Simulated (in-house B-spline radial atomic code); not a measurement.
# Po⁷⁺: binding energies from hole states

Aim: binding energies of the shells of Po⁷⁺, from runs with electrons taken out, set against the orbital energies of the parent.

Program: in-house B-spline radial atomic code version 1. Level of theory: Dirac-Hartree-Fock, average of configuration, Fermi nucleus, basis-set limit. These are calculated values, not measurements, unless marked.

## (1) The system

* element: polonium (Z = 84)
* charge: +7
* electrons: 77
* configuration: [Xe] 4f14 5d9
* Hamiltonian: Dirac-Coulomb
* nucleus: Fermi, rms radius 5.563 fm

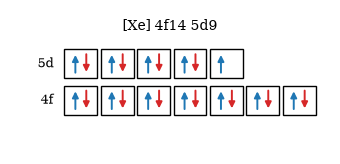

Outer shells as boxes.

The boxes draw the filling by Hund's rule, which heavy ions in jj coupling don't follow; these runs average over all states of the configuration.

Input settings:

```ini
Z = 84
electrons = 77.0
configuration = [Xe] 4f14 5d9
hamiltonian = dirac
method = hf
spin_polarised = False
nucleus = fermi
rms_radius = 5.5628
mass_number = 209
atomic_mass = 208.982430361
speed_of_light = 137.035999084
```

The reference is known from an earlier run: -22219.140030 hartree in all. Up to eight levels, counted from the top:

| orbital | occupation | energy (eV) | <r> (bohr) |
| --- | --- | --- | --- |
| 4d5/2 | 6 | -586.27 | 0.4177 |
| 4f5/2 | 6 | -295.43 | 0.4239 |
| 4f7/2 | 8 | -289.26 | 0.4297 |
| 5s1/2 | 2 | -285.90 | 0.8149 |
| 5p1/2 | 2 | -235.26 | 0.8600 |
| 5p3/2 | 4 | -206.77 | 0.9358 |
| 5d3/2 | 3.6 | -131.73 | 1.088 |
| 5d5/2 | 5.4 | -127.81 | 1.119 |

## (2) The 4f5/2 hole

In configurations, a minus sign after the shell means j = l − 1/2 and a plus sign j = l + 1/2; the count of electrons follows.

The settings differ from step 1 so:

```diff
@@ -1,4 +1,4 @@
 Z = 84
-electrons = 77.0
-configuration = [Xe] 4f14 5d9
+electrons = 76.0
+configuration = 1s2 2s2 2p6 3s2 3p6 3d10 4s2 4p6 4d10 4f-5 4f+8 5s2 5p6 5d9
 hamiltonian = dirac
```

Main fields of the result record, rounded:

```text
{
  "status": "converged",
  "iterations": 9,
  "energy [hartree]": {"total": -22208.645591, "kinetic": 26052.4743984, "nuclear": -56023.7930118, "coulomb": 8154.17972916, "exact_exchange": -391.506706757},
  "breit [hartree]": {"gaunt": 30.19835, "retardation": -3.201661, "frequency_dependence": -0.6368939},
  "qed [hartree]": {"self_energy": 23.12641, "uehling": -5.064993, "wichmann_kroll": 0.2408368},
  "total_with_corrections [hartree]": -22163.94901,
  "orbitals [hartree, bohr; first row names the columns]": [
    ["name", "occ", "eps", "<r>"],
    ["1s1/2", 2.0, -3449.6417, 0.015539],
    ["2s1/2", 2.0, -632.28736, 0.064648],
    ["2p1/2", 2.0, -606.85387, 0.052988],
    ["2p3/2", 4.0, -516.46331, 0.062119],
    ["3s1/2", 2.0, -159.95301, 0.16786],
    ["3p1/2", 2.0, -148.49442, 0.15867],
    ["3p3/2", 4.0, -127.96402, 0.1752],
    ["3d3/2", 4.0, -109.44475, 0.15216],
    ["3d5/2", 6.0, -105.20106, 0.15722],
    ["4s1/2", 2.0, -42.328824, 0.36871],
    ["4p1/2", 2.0, -37.256854, 0.36936],
    ["4p3/2", 4.0, -32.097796, 0.40205],
    ["4d3/2", 4.0, -23.822631, 0.4047],
    ["4d5/2", 6.0, -22.944455, 0.41503],
    ["4f5/2", 5.0, -12.239487, 0.4179],
    ["4f7/2", 8.0, -12.044259, 0.42313],
    ["5s1/2", 2.0, -11.52166, 0.80319],
    ["5p1/2", 2.0, -9.6223713, 0.84495],
    ["5p3/2", 4.0, -8.5316147, 0.91673],
    ["5d3/2", 3.6, -5.6829458, 1.0514],
    ["5d5/2", 5.4, -5.5320032, 1.0785]
  ],
  "sum_r [bohr^k]": {"-1": 667.0209, "1": 32.66072, "2": 25.01341},
  "energy_minus_base [hartree]": 10.4944395,
  "energy_minus_base_with_corrections [hartree]": 10.5022062
}
```

Run time: 1.1 s. Hardware: 1 thread, shared host.

energy_minus_base is the energy less that of the reference run.

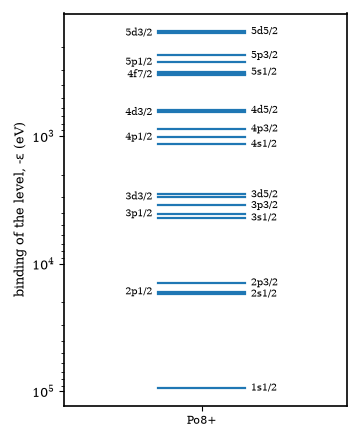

Orbital energies of this run on a logarithmic scale.

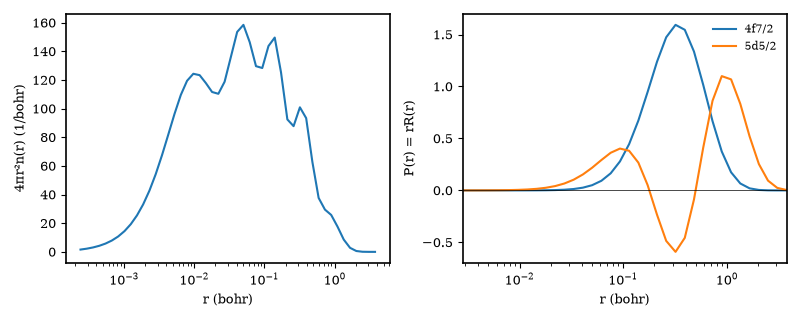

Radial density (left) and the radial functions of 4f7/2, 5d5/2 (right).

Clear maxima of the radial density (full grid of the record): 0.0097, 0.050, 0.14, 0.32 bohr.

## (3) The 4f7/2 hole

The settings differ from step 2 so:

```diff
@@ -2,3 +2,3 @@
 electrons = 76.0
-configuration = 1s2 2s2 2p6 3s2 3p6 3d10 4s2 4p6 4d10 4f-5 4f+8 5s2 5p6 5d9
+configuration = 1s2 2s2 2p6 3s2 3p6 3d10 4s2 4p6 4d10 4f-6 4f+7 5s2 5p6 5d9
 hamiltonian = dirac
```

From the record:

```text
{
  "status": "converged",
  "iterations": 9,
  "energy [hartree]": {"total": -22208.8639244, "kinetic": 26053.0965389, "nuclear": -56025.3422019, "coulomb": 8154.91610499, "exact_exchange": -391.534366403},
  "breit [hartree]": {"gaunt": 30.20541, "retardation": -3.201636, "frequency_dependence": -0.6367963},
  "qed [hartree]": {"self_energy": 23.12553, "uehling": -5.064978, "wichmann_kroll": 0.2408361},
  "total_with_corrections [hartree]": -22164.1610222,
  "orbitals [hartree, bohr; first row names the columns]": [
    ["name", "occ", "eps", "<r>"],
    ["1s1/2", 2.0, -3449.6227, 0.015539],
    ["2s1/2", 2.0, -632.26712, 0.064648],
    ["2p1/2", 2.0, -606.83494, 0.052988],
    ["2p3/2", 4.0, -516.44223, 0.062119],
    ["3s1/2", 2.0, -159.93546, 0.16786],
    ["3p1/2", 2.0, -148.50906, 0.1587],
    ["3p3/2", 4.0, -127.92738, 0.17518],
    ["3d3/2", 4.0, -109.48597, 0.15224],
    ["3d5/2", 6.0, -105.14148, 0.15717],
    ["4s1/2", 2.0, -42.321647, 0.36874],
    ["4p1/2", 2.0, -37.311098, 0.36937],
    ["4p3/2", 4.0, -32.063624, 0.40211],
    ["4d3/2", 4.0, -23.93075, 0.40453],
    ["4d5/2", 6.0, -22.864414, 0.41525],
    ["4f5/2", 6.0, -12.270141, 0.41775],
    ["4f7/2", 7.0, -12.011543, 0.42345],
    ["5s1/2", 2.0, -11.52063, 0.80325],
    ["5p1/2", 2.0, -9.6298097, 0.84462],
    ["5p3/2", 4.0, -8.5277962, 0.91701],
    ["5d3/2", 3.6, -5.6900396, 1.0505],
    ["5d5/2", 5.4, -5.5268626, 1.0793]
  ],
  "sum_r [bohr^k]": {"-1": 667.0394, "1": 32.65942, "2": 25.01456},
  "energy_minus_base [hartree]": 10.276106,
  "energy_minus_base_with_corrections [hartree]": 10.290194
}
```

It took 1.1 s on 1 thread, shared host.

## (4) The 5s hole

The settings differ from step 3 so:

```diff
@@ -2,3 +2,3 @@
 electrons = 76.0
-configuration = 1s2 2s2 2p6 3s2 3p6 3d10 4s2 4p6 4d10 4f-6 4f+7 5s2 5p6 5d9
+configuration = 1s2 2s2 2p6 3s2 3p6 3d10 4s2 4p6 4d10 4f14 5s1 5p6 5d9
 hamiltonian = dirac
```

From the record:

```text
{
  "status": "converged",
  "iterations": 9,
  "energy [hartree]": {"total": -22208.7192497, "kinetic": 26047.5009721, "nuclear": -56046.7866529, "coulomb": 8182.90436576, "exact_exchange": -392.337934692},
  "breit [hartree]": {"gaunt": 30.17939, "retardation": -3.198415, "frequency_dependence": -0.6367858},
  "qed [hartree]": {"self_energy": 23.1046, "uehling": -5.060609, "wichmann_kroll": 0.2406364},
  "total_with_corrections [hartree]": -22164.0559267,
  "orbitals [hartree, bohr; first row names the columns]": [
    ["name", "occ", "eps", "<r>"],
    ["1s1/2", 2.0, -3449.2695, 0.015539],
    ["2s1/2", 2.0, -631.80429, 0.064645],
    ["2p1/2", 2.0, -606.40073, 0.052984],
    ["2p3/2", 4.0, -515.9919, 0.062113],
    ["3s1/2", 2.0, -159.37269, 0.16788],
    ["3p1/2", 2.0, -147.95132, 0.15869],
    ["3p3/2", 4.0, -127.38937, 0.1752],
    ["3d3/2", 4.0, -108.93013, 0.15222],
    ["3d5/2", 6.0, -104.62615, 0.15721],
    ["4s1/2", 2.0, -41.874564, 0.37002],
    ["4p1/2", 2.0, -36.86984, 0.37037],
    ["4p3/2", 4.0, -31.695836, 0.40329],
    ["4d3/2", 4.0, -23.529952, 0.40642],
    ["4d5/2", 6.0, -22.553622, 0.41711],
    ["4f5/2", 6.0, -11.863279, 0.42257],
    ["4f7/2", 8.0, -11.635884, 0.42827],
    ["5s1/2", 1.0, -11.44541, 0.8079],
    ["5p1/2", 2.0, -9.4391966, 0.85259],
    ["5p3/2", 4.0, -8.3714726, 0.92643],
    ["5d3/2", 3.6, -5.6211165, 1.0621],
    ["5d5/2", 5.4, -5.4679763, 1.0903]
  ],
  "sum_r [bohr^k]": {"-1": 667.2946, "1": 32.53491, "2": 24.96325},
  "energy_minus_base [hartree]": 10.4207807,
  "energy_minus_base_with_corrections [hartree]": 10.3952895
}
```

Run time: 1.1 s. Hardware: 1 thread, shared host.

## (5) The 5p1/2 hole

The settings differ from step 4 so:

```diff
@@ -2,3 +2,3 @@
 electrons = 76.0
-configuration = 1s2 2s2 2p6 3s2 3p6 3d10 4s2 4p6 4d10 4f14 5s1 5p6 5d9
+configuration = 1s2 2s2 2p6 3s2 3p6 3d10 4s2 4p6 4d10 4f14 5s2 5p-1 5p+4 5d9
 hamiltonian = dirac
```

From the record:

```text
{
  "status": "converged",
  "iterations": 9,
  "energy [hartree]": {"total": -22210.5714549, "kinetic": 26050.0554909, "nuclear": -56053.2697621, "coulomb": 8185.23005653, "exact_exchange": -392.587240246},
  "breit [hartree]": {"gaunt": 30.17071, "retardation": -3.197364, "frequency_dependence": -0.6369529},
  "qed [hartree]": {"self_energy": 23.12144, "uehling": -5.064157, "wichmann_kroll": 0.2407925},
  "total_with_corrections [hartree]": -22165.9024537,
  "orbitals [hartree, bohr; first row names the columns]": [
    ["name", "occ", "eps", "<r>"],
    ["1s1/2", 2.0, -3449.251, 0.015539],
    ["2s1/2", 2.0, -631.78173, 0.064644],
    ["2p1/2", 2.0, -606.3588, 0.052985],
    ["2p3/2", 4.0, -515.96308, 0.062113],
    ["3s1/2", 2.0, -159.34963, 0.16786],
    ["3p1/2", 2.0, -147.90311, 0.1587],
    ["3p3/2", 4.0, -127.35677, 0.1752],
    ["3d3/2", 4.0, -108.89104, 0.15222],
    ["3d5/2", 6.0, -104.59131, 0.15721],
    ["4s1/2", 2.0, -41.862431, 0.36962],
    ["4p1/2", 2.0, -36.810718, 0.37087],
    ["4p3/2", 4.0, -31.668047, 0.40341],
    ["4d3/2", 4.0, -23.486988, 0.40637],
    ["4d5/2", 6.0, -22.522965, 0.41728],
    ["4f5/2", 6.0, -11.823625, 0.42253],
    ["4f7/2", 8.0, -11.603776, 0.4286],
    ["5s1/2", 2.0, -11.299335, 0.80935],
    ["5p1/2", 1.0, -9.5452308, 0.851],
    ["5p3/2", 4.0, -8.417427, 0.92496],
    ["5d3/2", 3.6, -5.5555498, 1.0681],
    ["5d5/2", 5.4, -5.4738572, 1.0898]
  ],
  "sum_r [bohr^k]": {"-1": 667.3718, "1": 32.50833, "2": 24.91757},
  "energy_minus_base [hartree]": 8.56857557,
  "energy_minus_base_with_corrections [hartree]": 8.54876248
}
```

Wall time 1.1 s (1 thread, shared host).

## (6) The 5p3/2 hole

The settings differ from step 5 so:

```diff
@@ -2,3 +2,3 @@
 electrons = 76.0
-configuration = 1s2 2s2 2p6 3s2 3p6 3d10 4s2 4p6 4d10 4f14 5s2 5p-1 5p+4 5d9
+configuration = 1s2 2s2 2p6 3s2 3p6 3d10 4s2 4p6 4d10 4f14 5s2 5p-2 5p+3 5d9
 hamiltonian = dirac
```

From the record:

```text
{
  "status": "converged",
  "iterations": 10,
  "energy [hartree]": {"total": -22211.6026918, "kinetic": 26053.8692933, "nuclear": -56061.8047539, "coulomb": 8189.01695684, "exact_exchange": -392.684188129},
  "breit [hartree]": {"gaunt": 30.18104, "retardation": -3.197418, "frequency_dependence": -0.6351306},
  "qed [hartree]": {"self_energy": 23.1211, "uehling": -5.064632, "wichmann_kroll": 0.2408183},
  "total_with_corrections [hartree]": -22166.9223946,
  "orbitals [hartree, bohr; first row names the columns]": [
    ["name", "occ", "eps", "<r>"],
    ["1s1/2", 2.0, -3449.1653, 0.015539],
    ["2s1/2", 2.0, -631.71864, 0.064644],
    ["2p1/2", 2.0, -606.30824, 0.052984],
    ["2p3/2", 4.0, -515.89407, 0.062114],
    ["3s1/2", 2.0, -159.29166, 0.16787],
    ["3p1/2", 2.0, -147.86138, 0.15868],
    ["3p3/2", 4.0, -127.29255, 0.17522],
    ["3d3/2", 4.0, -108.83741, 0.15222],
    ["3d5/2", 6.0, -104.53148, 0.15721],
    ["4s1/2", 2.0, -41.805448, 0.36969],
    ["4p1/2", 2.0, -36.785635, 0.37045],
    ["4p3/2", 4.0, -31.600531, 0.40397],
    ["4d3/2", 4.0, -23.444266, 0.40665],
    ["4d5/2", 6.0, -22.463998, 0.41732],
    ["4f5/2", 6.0, -11.777847, 0.42309],
    ["4f7/2", 8.0, -11.547976, 0.42868],
    ["5s1/2", 2.0, -11.27796, 0.80931],
    ["5p1/2", 2.0, -9.4629433, 0.85269],
    ["5p3/2", 3.0, -8.4094785, 0.92538],
    ["5d3/2", 3.6, -5.600769, 1.0645],
    ["5d5/2", 5.4, -5.412088, 1.0958]
  ],
  "sum_r [bohr^k]": {"-1": 667.4734, "1": 32.4652, "2": 24.83935},
  "energy_minus_base [hartree]": 7.53733865,
  "energy_minus_base_with_corrections [hartree]": 7.52882161
}
```

It took 1.2 s on 1 thread, shared host.

## (7) The 5d hole

The settings differ from step 6 so:

```diff
@@ -2,3 +2,3 @@
 electrons = 76.0
-configuration = 1s2 2s2 2p6 3s2 3p6 3d10 4s2 4p6 4d10 4f14 5s2 5p-2 5p+3 5d9
+configuration = 1s2 2s2 2p6 3s2 3p6 3d10 4s2 4p6 4d10 4f14 5s2 5p6 5d8
 hamiltonian = dirac
```

From the record:

```text
{
  "status": "converged",
  "iterations": 9,
  "energy [hartree]": {"total": -22214.4270477, "kinetic": 26057.0195336, "nuclear": -56074.4003512, "coulomb": 8196.26808826, "exact_exchange": -393.314318347},
  "breit [hartree]": {"gaunt": 30.19043, "retardation": -3.199287, "frequency_dependence": -0.6364599},
  "qed [hartree]": {"self_energy": 23.12289, "uehling": -5.064573, "wichmann_kroll": 0.2408167},
  "total_with_corrections [hartree]": -22169.7387128,
  "orbitals [hartree, bohr; first row names the columns]": [
    ["name", "occ", "eps", "<r>"],
    ["1s1/2", 2.0, -3449.0246, 0.015539],
    ["2s1/2", 2.0, -631.6086, 0.064645],
    ["2p1/2", 2.0, -606.19022, 0.052984],
    ["2p3/2", 4.0, -515.7861, 0.062114],
    ["3s1/2", 2.0, -159.19156, 0.16787],
    ["3p1/2", 2.0, -147.75782, 0.15868],
    ["3p3/2", 4.0, -127.19618, 0.1752],
    ["3d3/2", 4.0, -108.73263, 0.15222],
    ["3d5/2", 6.0, -104.42888, 0.15722],
    ["4s1/2", 2.0, -41.712102, 0.36967],
    ["4p1/2", 2.0, -36.683893, 0.3705],
    ["4p3/2", 4.0, -31.513966, 0.40358],
    ["4d3/2", 4.0, -23.339873, 0.40681],
    ["4d5/2", 6.0, -22.365095, 0.41755],
    ["4f5/2", 6.0, -11.677731, 0.42334],
    ["4f7/2", 8.0, -11.451024, 0.4291],
    ["5s1/2", 2.0, -11.274004, 0.81087],
    ["5p1/2", 2.0, -9.3920827, 0.85416],
    ["5p3/2", 4.0, -8.3279214, 0.92777],
    ["5d3/2", 3.2, -5.5619466, 1.0686],
    ["5d5/2", 4.8, -5.4125143, 1.097]
  ],
  "sum_r [bohr^k]": {"-1": 667.6234, "1": 32.34712, "2": 24.55443},
  "energy_minus_base [hartree]": 4.71298278,
  "energy_minus_base_with_corrections [hartree]": 4.71250342
}
```

It took 1.1 s on 1 thread, shared host.

## (8) Binding energies

| hole | ΔSCF (eV) | with Breit, QED, recoil (eV) | −ε of the parent (eV) | −ε less ΔSCF (eV) |
| --- | --- | --- | --- | --- |
| 4f5/2 | 285.57 | 285.78 | 295.43 | 9.86 |
| 4f7/2 | 279.63 | 280.01 | 289.26 | 9.64 |
| 5s | 283.56 | 282.87 | 285.90 | 2.33 |
| 5p1/2 | 233.16 | 232.62 | 235.26 | 2.10 |
| 5p3/2 | 205.10 | 204.87 | 206.77 | 1.67 |
| 5d | 128.25 | 128.23 | - | - |

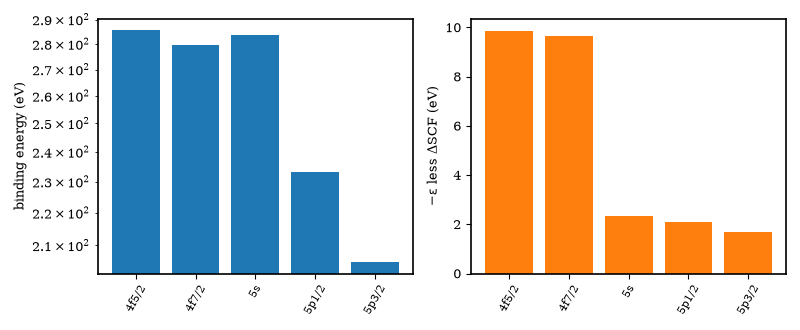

Binding energies (left) and their distance from the parent's orbital energies (right).

What this shows: Relaxation of the remaining electrons brings each binding energy under −ε, by 9.9 eV for 4f5/2 and 1.67 eV for 5p3/2. The spin-orbit splitting of the 4f hole is 5.77 eV with those corrections. A dash stands where an open shell is averaged over j, so that no single parent level belongs to the hole. Values are for the free ion, measured from the vacuum level.
